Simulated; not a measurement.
# The series with 55 electrons, Cs to Lr⁴⁸⁺

Aim: how levels and radii change as the nucleus grows at a fixed number of electrons, each ion in its NIST ground configuration.

Program: a radial shooting solver on a logarithmic mesh, Libxc functionals. Level of theory: Dirac Kohn-Sham, PBEsol, spin-unpolarised, spherical densities, point nucleus; open shells fill j = l - 1/2 first. These are calculated values, not measurements, unless marked.

## (1) The atom as given

```
electrons     : 55
ions          : Cs, Eu⁸⁺, Lu¹⁶⁺, Au²⁴⁺, Fr³²⁺, Am⁴⁰⁺, Lr⁴⁸⁺
configuration : NIST ground configuration of each
```

In the logs a row gives level, spin channel, occupation and eigenvalue; Etot, Ekin, Encl (electron-nucleus), Eh (Hartree) and Exc are energies, all in hartree; err is the last residual, it the number of iterations.

## (2) Cs, [Xe] 6s1

Settings of this run:

```text
Z 55
configuration [Xe] 6s1
relativity Dirac
functional pbe_sol,pbe_sol
spin unpolarised
j_filling energy
nucleus point
c 137.035999084
```

Standard output:

```text
1s1/2   1   2.0000       -1313.96255170
2s1/2   1   2.0000        -206.04243285
2p1/2   1   2.0000        -193.85781451
2p3/2   1   4.0000        -180.92141592
3s1/2   1   2.0000         -42.82796191
3p1/2   1   2.0000         -37.73795057
3p3/2   1   4.0000         -35.25929754
3d3/2   1   4.0000         -26.30950797
3d5/2   1   6.0000         -25.78308004
4s1/2   1   2.0000          -8.07628794
4p1/2   1   2.0000          -6.24997050
4p3/2   1   4.0000          -5.74282029
4d3/2   1   4.0000          -2.77343806
4d5/2   1   6.0000          -2.68934686
5s1/2   1   2.0000          -0.98317260
5p1/2   1   2.0000          -0.53949275
5p3/2   1   4.0000          -0.47902544
6s1/2   1   1.0000          -0.07657752
Etot -7787.147461084939
Ekin 8292.533653367951
Encl -18939.655531430293
Eh 3049.4810325376257
Exc -189.50661556022257
err 8.87789348253555e-09
it 14
```

Highest occupied level: 6s1/2 at -2.084 eV.

Sizes of the orbitals, from the radial functions (bohr):

```
level  occupation  energy (eV)     <r>  outermost maximum (interpolated)  90 % within  nodes
4p1/2           2      -170.07  0.7208                             0.657         1.05      2
4p3/2           4      -156.27  0.7484                             0.681         1.09      2
4d3/2           4      -75.469  0.8311                             0.716         1.26      1
4d5/2           6      -73.181  0.8416                             0.725         1.27      1
5s1/2           2      -26.753   1.740                              1.54         2.52      4
5p1/2           2      -14.680   2.020                              1.73         2.99      3
5p3/2           4      -13.035   2.118                              1.80         3.14      3
6s1/2           1       -2.084   5.680                              4.82         8.44      5
```

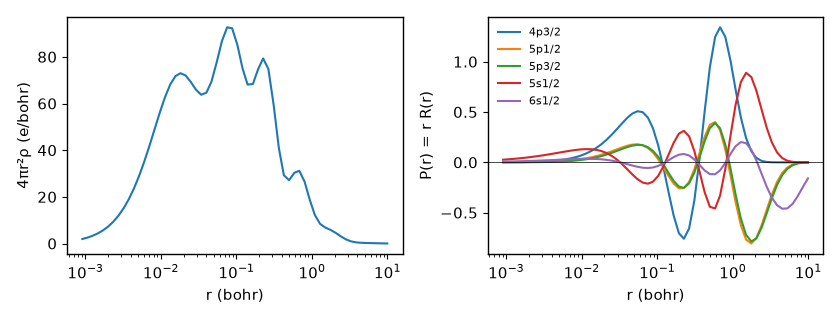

Left: shells in the radial density. Right: radial functions of the outer levels.

## (3) Eu⁸⁺, [Kr] 4d10 4f5 5s2 5p2

Changes since step 2:

```diff
@@ -1,3 +1,3 @@
-Z 55
-configuration [Xe] 6s1
+Z 63
+configuration [Kr] 4d10 4f5 5s2 5p2
 relativity Dirac
```

Standard output:

```text
1s1/2   1   2.0000       -1779.65212775
2s1/2   1   2.0000        -295.94223720
2p1/2   1   2.0000        -281.01186590
2p3/2   1   4.0000        -257.21088367
3s1/2   1   2.0000         -68.70002096
3p1/2   1   2.0000         -62.25227166
3p3/2   1   4.0000         -57.40082999
3d3/2   1   4.0000         -46.23820820
3d5/2   1   6.0000         -45.18235601
4s1/2   1   2.0000         -17.23686722
4p1/2   1   2.0000         -14.74048281
4p3/2   1   4.0000         -13.65469652
4d3/2   1   4.0000          -9.53373670
4d5/2   1   6.0000          -9.33597032
4f5/2   1   5.0000          -4.44784430
4f7/2   1   0.0000          -4.41862268
5s1/2   1   2.0000          -5.57181673
5p1/2   1   2.0000          -4.77801517
5p3/2   1   0.0000          -4.56383306
Etot -10831.581658598838
Ekin 11780.746872389469
Encl -26337.818718536488
Eh 3960.599030248971
Exc -235.10884270079032
err 4.169938700623332e-09
it 15
```

Highest occupied level: 4f5/2 at -121.03 eV.

## (4) Lu¹⁶⁺, [Kr] 4d10 4f9

Changes since step 3:

```diff
@@ -1,3 +1,3 @@
-Z 63
-configuration [Kr] 4d10 4f5 5s2 5p2
+Z 71
+configuration [Kr] 4d10 4f9
 relativity Dirac
```

Standard output:

```text
1s1/2   1   2.0000       -2334.11632664
2s1/2   1   2.0000        -408.38497094
2p1/2   1   2.0000        -390.42174247
2p3/2   1   4.0000        -349.36682492
3s1/2   1   2.0000        -103.05528025
3p1/2   1   2.0000         -95.11265387
3p3/2   1   4.0000         -86.34962681
3d3/2   1   4.0000         -72.86818061
3d5/2   1   6.0000         -70.95468380
4s1/2   1   2.0000         -31.00015055
4p1/2   1   2.0000         -27.74436852
4p3/2   1   4.0000         -25.66761028
4d3/2   1   4.0000         -20.28288825
4d5/2   1   6.0000         -19.88828249
4f5/2   1   6.0000         -13.12817573
4f7/2   1   3.0000         -13.04905833
Etot -14486.356431246133
Ekin 16158.48140000599
Encl -35276.23654485982
Eh 4915.454203051682
Exc -284.05548944398606
err 7.516375326824564e-09
it 14
```

Highest occupied level: 4f7/2 at -355.08 eV.

## (5) Au²⁴⁺, [Kr] 4d10 4f9

Changes since step 4:

```diff
@@ -1,2 +1,2 @@
-Z 71
+Z 79
 configuration [Kr] 4d10 4f9
```

Standard output:

```text
1s1/2   1   2.0000       -2989.14528878
2s1/2   1   2.0000        -548.33244816
2p1/2   1   2.0000        -526.87589467
2p3/2   1   4.0000        -459.42665120
3s1/2   1   2.0000        -149.01659006
3p1/2   1   2.0000        -139.39481867
3p3/2   1   4.0000        -124.46612923
3d3/2   1   4.0000        -108.52810441
3d5/2   1   6.0000        -105.31758922
4s1/2   1   2.0000         -51.23181922
4p1/2   1   2.0000         -47.09925828
4p3/2   1   4.0000         -43.27404634
4d3/2   1   4.0000         -36.50042077
4d5/2   1   6.0000         -35.75338793
4f5/2   1   6.0000         -27.07503861
4f7/2   1   3.0000         -26.89346312
Etot -18793.38914309346
Ekin 21629.636791811317
Encl -45908.394876909464
Eh 5818.261267732631
Exc -332.89232572794714
err 3.994459994095966e-09
it 14
```

Highest occupied level: 4f7/2 at -731.81 eV.

## (6) Fr³²⁺, [Kr] 4d10 4f9

Changes since step 5:

```diff
@@ -1,2 +1,2 @@
-Z 79
+Z 87
 configuration [Kr] 4d10 4f9
```

Standard output:

```text
1s1/2   1   2.0000       -3758.09403450
2s1/2   1   2.0000        -719.00665076
2p1/2   1   2.0000        -693.48677042
2p3/2   1   4.0000        -586.53072787
3s1/2   1   2.0000        -206.43915417
3p1/2   1   2.0000        -194.92377285
3p3/2   1   4.0000        -170.52459286
3d3/2   1   4.0000        -152.02042309
3d5/2   1   6.0000        -146.92833523
4s1/2   1   2.0000         -77.09547390
4p1/2   1   2.0000         -71.98369265
4p3/2   1   4.0000         -65.32951613
4d3/2   1   4.0000         -57.11455520
4d5/2   1   6.0000         -55.81725363
4f5/2   1   6.0000         -45.26085245
4f7/2   1   3.0000         -44.90972756
Etot -23807.461513618724
Ekin 28488.043082925717
Encl -58649.48469497902
Eh 6738.199574430186
Exc -384.219475995603
err 3.344600015497845e-09
it 14
```

Highest occupied level: 4f7/2 at -1222.1 eV.

## (7) Am⁴⁰⁺, [Kr] 4d10 4f9

Changes since step 6:

```diff
@@ -1,2 +1,2 @@
-Z 87
+Z 95
 configuration [Kr] 4d10 4f9
```

Standard output:

```text
1s1/2   1   2.0000       -4661.27584413
2s1/2   1   2.0000        -926.58775036
2p1/2   1   2.0000        -896.20358851
2p3/2   1   4.0000        -730.82023922
3s1/2   1   2.0000        -276.96804163
3p1/2   1   2.0000        -263.27647536
3p3/2   1   4.0000        -224.57104146
3d3/2   1   4.0000        -203.38804973
3d5/2   1   6.0000        -195.66495334
4s1/2   1   2.0000        -109.11685490
4p1/2   1   2.0000        -102.90133345
4p3/2   1   4.0000         -91.81995587
4d3/2   1   4.0000         -82.11558004
4d5/2   1   6.0000         -80.00681554
4f5/2   1   6.0000         -67.59035347
4f7/2   1   3.0000         -66.97955775
Etot -29613.23127318462
Ekin 37226.63553394339
Encl -74088.79220874887
Eh 7688.148594131631
Exc -439.22319251077
err 3.342658903002371e-09
it 14
```

4f7/2 is the highest filled level (-1822.6 eV).

## (8) Lr⁴⁸⁺, [Kr] 4d10 4f9

Changes since step 7:

```diff
@@ -1,2 +1,2 @@
-Z 95
+Z 103
 configuration [Kr] 4d10 4f9
```

Standard output:

```text
1s1/2   1   2.0000       -5729.37258332
2s1/2   1   2.0000       -1180.61710030
2p1/2   1   2.0000       -1144.17239825
2p3/2   1   4.0000        -892.47634276
3s1/2   1   2.0000        -363.20151033
3p1/2   1   2.0000        -346.93739878
3p3/2   1   4.0000        -286.73265430
3d3/2   1   4.0000        -262.75094098
3d5/2   1   6.0000        -251.45779094
4s1/2   1   2.0000        -148.18868833
4p1/2   1   2.0000        -140.70243629
4p3/2   1   4.0000        -122.80274105
4d3/2   1   4.0000        -111.55862578
4d5/2   1   6.0000        -108.30240354
4f5/2   1   6.0000         -94.03167267
4f7/2   1   3.0000         -93.04493730
Etot -36337.28919888335
Ekin 48718.60836769502
Encl -93237.76629086645
Eh 8681.541827778876
Exc -499.67310349080066
err 2.650521127368241e-09
it 14
```

The top filled level is 4f7/2, -2531.9 eV.

## (9) Results

```
  ion  E (hartree)  ε(4s1/2) (eV)  ε(4p1/2) (eV)  ε(4p3/2) (eV)  ε(4d3/2) (eV)  ε(4d5/2) (eV)  <r>(4d5/2) (bohr)
   Cs   -7787.1475        -219.77        -170.07        -156.27        -75.469        -73.181             0.8416
 Eu⁸⁺  -10831.5817        -469.04        -401.11        -371.56        -259.43        -254.04             0.6487
Lu¹⁶⁺  -14486.3564        -843.56        -754.96        -698.45        -551.93        -541.19             0.5293
Au²⁴⁺  -18793.3891        -1394.1        -1281.6        -1177.5        -993.23        -972.90             0.4379
Fr³²⁺  -23807.4615        -2097.9        -1958.8        -1777.7        -1554.2        -1518.9             0.3732
Am⁴⁰⁺  -29613.2313        -2969.2        -2800.1        -2498.5        -2234.5        -2177.1             0.3252
Lr⁴⁸⁺  -36337.2892        -4032.4        -3828.7        -3341.6        -3035.7        -2947.1             0.2880
```

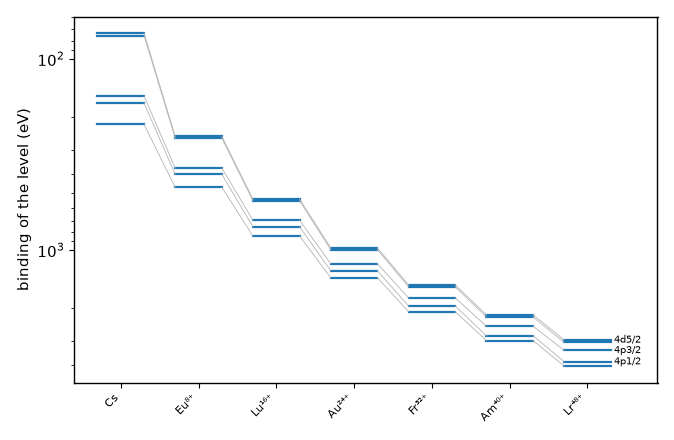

The outer levels along the series, on a logarithmic scale; empty levels red.

From Cs to Lr⁴⁸⁺ the 4d5/2 level deepens by a factor 40.3 and shrinks by a factor 2.92. The order of these tabulated levels, which need not hold every outer shell, does not change along the series.

Timing: 7 timed runs behind this took 0.17 to 0.21 s of wall time each (median 0.18 s), on one thread (processor not recorded).
